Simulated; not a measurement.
# Cost against accuracy in the optics of Ca2BIN2 (model structure), part 2 of 2

Settings are changed, step by step, from a base run on Ca2BIN2 (model structure). The cell was made here by substitution or stacking, whether or not such a phase is known. It was built so: All Br replaced by I and Sr replaced by Ca in the R-3m structure of Sr2BBrN2.

DFT, PBE, plane-wave PAW, default files, scalar-relativistic, independent-particle optical response without local fields.

So far, electronic dielectric constant ε∞, mean over x, y and z (by symmetry where fewer were run): step 3 (spectrum, PBE, no local fields) 4.53; step 5 (static response, LDA) 4.21.

### Step 7. Bands of the ground state alone

Transitions reach only as high as the empty bands summed, and the bands left out also lower the static response.

Contents of input.yaml:

```yaml
crystal:
  lattice:
    - [1.9746160267, 1.1400450928, 9.0903931743]
    - [-1.9746160267, 1.1400450928, 9.0903931743]
    - [0.0, -2.2800901909, 9.0903931737]
  atoms:
    - { symbol: I, position: [0.0, 0.0, 0.0] }
    - { symbol: Ca, position: [0.7563474059, 0.7563474059, 0.7563474059] }
    - { symbol: Ca, position: [0.2436525941, 0.2436525941, 0.2436525941] }
    - { symbol: "N", position: [0.5494858724, 0.5494858724, 0.5494858724] }
    - { symbol: "N", position: [0.4505141276, 0.4505141276, 0.4505141276] }
    - { symbol: B, position: [0.5, 0.5, 0.5] }
kpoints:
  mp_grid: { grid: [7, 7, 7] }
scf:
  occupations: { method: fixed }
  n_extra_bands: 18
hamiltonian:
  xc: pbe
  pseudopotentials: { kind: paw }
output:
  optics:
    e_range: [0, 40]
    de: 0.05
    sigma: 0.1
    nscf_kmesh: { grid: [8, 8, 8] }
    bands: scf
```

Run with:

```console
dft run input.yaml --threads 2 --pin off --max-ram 5120MiB --backend cpu --events-out ev --progress --plain --runs-dir out
```

Numbers of over 12 decimals in the logs are rounded to 6 here.

Output:

```text
[...]
Crystal: 6 atoms, lattice volume = 122.783 Å³
Basis set: ecut = 420 eV, 2461 PW (Γ), FFT grids on a1−a3, a2−a3, a3
Bands: 43, of which v1, the nominal top of the filled ones, is band 25 counted from 1 (24 counted from 0)
[...]
k-points: 44 of 343
[...]
SCF 1 converged in 9 iterations: F = -12078.303875 eV  dr2 = 8.79e-12
[...]
SCF converged after 9 iterations
Free energy (F): -12078.303875 eV
[...]
Fermi energy:    5.776675 eV
[...]
(head of the table of spectra)
# eps_inf(xx yy zz) = 3.943140 3.943140 4.743018
# eps_inf_bands = summed_by_request
# eps_inf_summed_bands(xx yy zz) = 3.943140 3.943140 4.743018
# k_sum = mesh_cells
# eps2_relative_error = 0.0033
# eps_inf_relative_error = 0.0037
# f_sum_n_eff(xx yy zz) = 21.843222 21.843222 23.871881 of n_electrons = 50.000000
# f_sum_n_eff_momentum_only(xx yy zz) = 21.148104 21.148104 22.245932
# n_bands = 43
# valid_up_to_ev = 9.258518
# loss_band_truncation_warned_of = loss_summed_bands_xx loss_summed_bands_yy loss_summed_bands_zz
# evaluated_top_ev = 56.200000
# all_electron_strengths = true
```

It took 28 s on 2 threads of AMD EPYC 9R45, shared host; peak memory 1.3 GiB.

Numbers from this step:

| Quantity | Value |
| --- | --- |
| electronic dielectric constant ε∞, mean over x, y and z (by symmetry where fewer were run) | 4.210 |
| absorption onset, first axis (α over 10⁴ cm⁻¹, or the direct gap if that lies higher) | 3.074 eV |
| main peak of Im epsilon, first axis | 5.540 eV |
| photocurrent from vertical transitions in a film 500 nm thick on a perfect mirror (two passes), AM1.5G, no front reflection, all carriers collected | 1.317 mA/cm² |
| least direct gap on the mesh | 2.980 eV |
| bands summed | 43 |
| spectra valid up to | 9.259 eV |
| program's estimate of the k-sum error in Im epsilon | 0.33 % |
| electrons in the f-sum | 21.84 |

The runs together, line E ∥ x or y. Table of Im ε, E ∥ x or y by photon energy; read off at these points:

| photon energy (eV) | base run | bands of the ground state alone |
| --- | --- | --- |
| 2.0 | 0 | 0 |
| 4.0 | 0.163 | 0.162 |
| 5.5 | 8.73 | 8.72 |
| 6.0 | 7.07 | 7.07 |
| 6.8 | 6.83 | 6.83 |
| 7.6 | 6.69 | 6.68 |
| 8.0 | 3.66 | 3.66 |
| 9.1 | 4.29 | 4.29 |
| 10.0 | 2.55 | - |
| 12.0 | 1.31 | - |
| 14.0 | 0.880 | - |
| 16.0 | 0.574 | - |
| 18.0 | 0.338 | - |
| 20.0 | 0.341 | - |
| 22.0 | 0.357 | - |
| 24.0 | 0.613 | - |
| 26.0 | 1.27 | - |
| 27.3 | 2.54 | - |
| 28.0 | 0.740 | - |
| 30.0 | 0.297 | - |

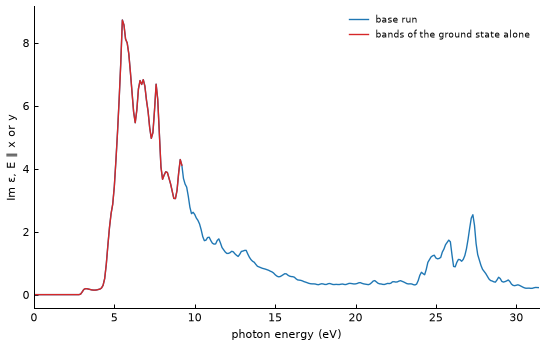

Im ε, E ∥ x or y against photon energy.

ε∞ goes from 4.53 to 4.21, the least direct gap stays at 2.98 eV, the onset hardly moves (3.079 to 3.074 eV) and the main peak stays at 5.54 eV, in 38 % of the base run's time. This run lacks the estimate for the higher bands; the summed bands alone gave 4.51 in the other.

### Step 8. Coarser mesh, 4×4×4

The spectrum is a sum over the zone, so the mesh is the first thing to converge.

Edit input.yaml of step 7 so:

```diff
@@ -16,3 +16,2 @@
   occupations: { method: fixed }
-  n_extra_bands: 18
 hamiltonian:
@@ -25,3 +24,3 @@
     sigma: 0.1
-    nscf_kmesh: { grid: [8, 8, 8] }
-    bands: scf
+    nscf_kmesh: { grid: [4, 4, 4] }
+    bands: auto
```

Output:

```text
[...]
Crystal: 6 atoms, lattice volume = 122.783 Å³
Basis set: ecut = 420 eV, 2461 PW (Γ), FFT grids on a1−a3, a2−a3, a3
Bands: 31, of which v1, the nominal top of the filled ones, is band 25 counted from 1 (24 counted from 0)
[...]
k-points: 44 of 343
[...]
SCF 1 converged in 9 iterations: F = -12078.303875 eV  dr2 = 4.40e-12
[...]
SCF converged after 9 iterations
Free energy (F): -12078.303875 eV
[...]
Fermi energy:    5.776675 eV
[...]
(head of the table of spectra)
# eps_inf(xx yy zz) = 4.277305 4.277305 5.028789
# eps_inf_bands = all
# eps_inf_summed_bands(xx yy zz) = 4.260796 4.260796 5.015020
# eps_inf_completed(xx yy zz) = 4.277305 4.277305 5.028789
# k_sum = mesh_cells
# eps2_relative_error = 0.0014
# eps_inf_relative_error = 0.0037
# f_sum_n_eff(xx yy zz) = 40.625783 40.625783 41.602408 of n_electrons = 50.000000
# f_sum_n_eff_momentum_only(xx yy zz) = 30.324974 30.324974 30.863250
# n_bands = 114
# n_bands_set_by = photon_energy
# valid_up_to_ev = 37.546821
# evaluated_top_ev = 85.100000
# all_electron_strengths = true
# band_completion = completed
# lanczos_steps = 6
# wanted_up_to_ev = 30.807664
# change_inside_cells = 0.0003 (estimated)
```

The job ended after 21 s (2 threads; peak memory 1.1 GiB; 40 s of CPU time).

This step gave:

* electronic dielectric constant ε∞, mean over x, y and z (by symmetry where fewer were run): 4.528
* absorption onset, first axis (α over 10⁴ cm⁻¹, or the direct gap if that lies higher): 3.080 eV
* main peak of Im epsilon, first axis: 5.539 eV
* photocurrent from vertical transitions in a film 500 nm thick on a perfect mirror (two passes), AM1.5G, no front reflection, all carriers collected: 1.293 mA/cm²
* bands summed: 114
* spectra valid up to: 37.55 eV
* program's estimate of the k-sum error in Im epsilon: 0.14 %
* electrons in the f-sum: 40.63

The Im ε, E ∥ x or y has structure finer than the step of the table below, so its rows give means over 2 eV, whole bins alone (the curve runs from 0 to 31.4 eV). Peaks (eV: height): base run 5.5: 8.73, 6.8: 6.83, 7.6: 6.69, 9.1: 4.29, 27.3: 2.54; coarser mesh, 4×4×4 5.5: 8.72, 6.8: 6.83, 7.6: 6.69, 9.1: 4.29, 27.3: 2.54.

The runs together, line E ∥ x or y. The Im ε, E ∥ x or y by photon energy; means over each step:

| photon energy (eV) | base run | coarser mesh, 4×4×4 |
| --- | --- | --- |
| 2 | 0.00286 | 0.00285 |
| 4 | 0.735 | 0.735 |
| 6 | 6.65 | 6.65 |
| 8 | 4.47 | 4.47 |
| 10 | 2.67 | 2.68 |
| 12 | 1.45 | 1.45 |
| 14 | 0.965 | 0.966 |
| 16 | 0.541 | 0.542 |
| 18 | 0.335 | 0.335 |
| 20 | 0.343 | 0.343 |
| 22 | 0.385 | 0.385 |
| 24 | 0.659 | 0.659 |
| 26 | 1.28 | 1.28 |
| 28 | 1.07 | 1.07 |
| 30 | 0.313 | 0.313 |

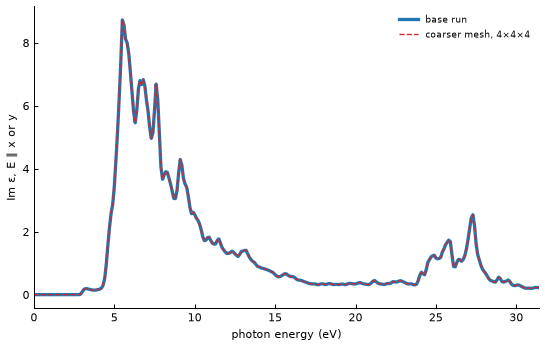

Im ε, E ∥ x or y against photon energy.

ε∞ stays at 4.53, the least direct gap stays at 2.98 eV, the onset stays at 3.08 eV and the main peak stays at 5.54 eV, in 28 % of the base run's time.

### Step 9. Runs side by side

Missteps, static runs and runs along another axis are left out of this table.

Times are for 2 threads of AMD EPYC 9R45, shared host. The runs compared:

| no. | run | electronic dielectric constant ε∞, mean over x, y and z (by symmetry where fewer were run) | absorption onset, first axis (α over 10⁴ cm⁻¹, or the direct gap if that lies higher) (eV) | main peak of Im epsilon, first axis (eV) | least direct gap on the mesh (eV) | time | memory (GiB) |
| --- | --- | --- | --- | --- | --- | --- | --- |
| 1 | spectrum | 4.527 | 3.079 | 5.540 | 2.980 | 74 s | 2.3 |
| 2 | volume, -6 % | 4.627 | 3.169 | 5.700 | 3.011 | 70 s | 2.3 |
| 3 | bands of the ground state alone | 4.210 | 3.074 | 5.540 | 2.980 | 28 s | 1.3 |
| 4 | coarser mesh, 4×4×4 | 4.528 | 3.080 | 5.539 | 2.980 | 21 s | 1.1 |

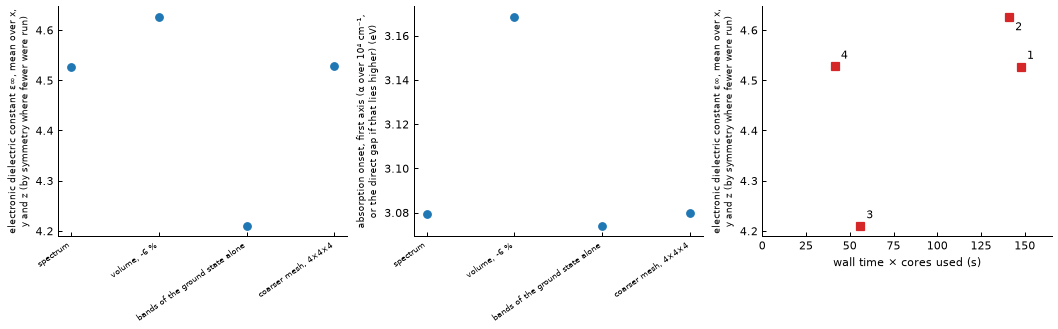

The series as plots; the last panel sets the first result against cost, with the runs numbered as in the table.

### Step 10. Outcome

```
electronic dielectric constant ε∞, mean over x, y and z (by symmetry where fewer were run) (independent particles)                                  : 4.53
absorption onset, first axis (α over 10⁴ cm⁻¹, or the direct gap if that lies higher)                                                               : 3.08 eV
main peak of Im epsilon, first axis                                                                                                                 : 5.54 eV
photocurrent from vertical transitions in a film 500 nm thick on a perfect mirror (two passes), AM1.5G, no front reflection, all carriers collected : 1.30 mA/cm²
electronic dielectric constant ε∞, mean over x, y and z (by symmetry where fewer were run) (static response, LDA)                                   : 4.21
```

What this shows: ε∞, missteps apart, moves most in “bands of the ground state alone” (-7 %) and “volume, -6 %” (+2 %). It changes by under 1 % in “coarser mesh, 4×4×4”. The absorption coefficient passes 10⁴ cm⁻¹ at 3.08 eV, inside the visible range. Across the runs of step 9 the electronic dielectric constant ε∞, mean over x, y and z (by symmetry where fewer were run) runs from 4.21 (bands of the ground state alone) to 4.63 (volume, -6 %), while the wall time spans a factor of 3.6. In the base spectrum excitons and phonon-assisted transitions are missing, and so are local fields; PBE gaps are as a rule too small, which pulls the onset down and ε∞ up. In the base run ε includes the program's bounded estimate of what the bands above those summed add. Spin-orbit coupling is left out although heavy atoms are present.

[Logs are printed without paths, hosts, clocks, repeated set-up lines and the standing remarks that a program may print on its own settings, such as how far it seeks lower states.]

[Hosts, paths, dates, database ids (printed as entryN), source tags and the programs' standing remarks are cut or masked in the printed files.]
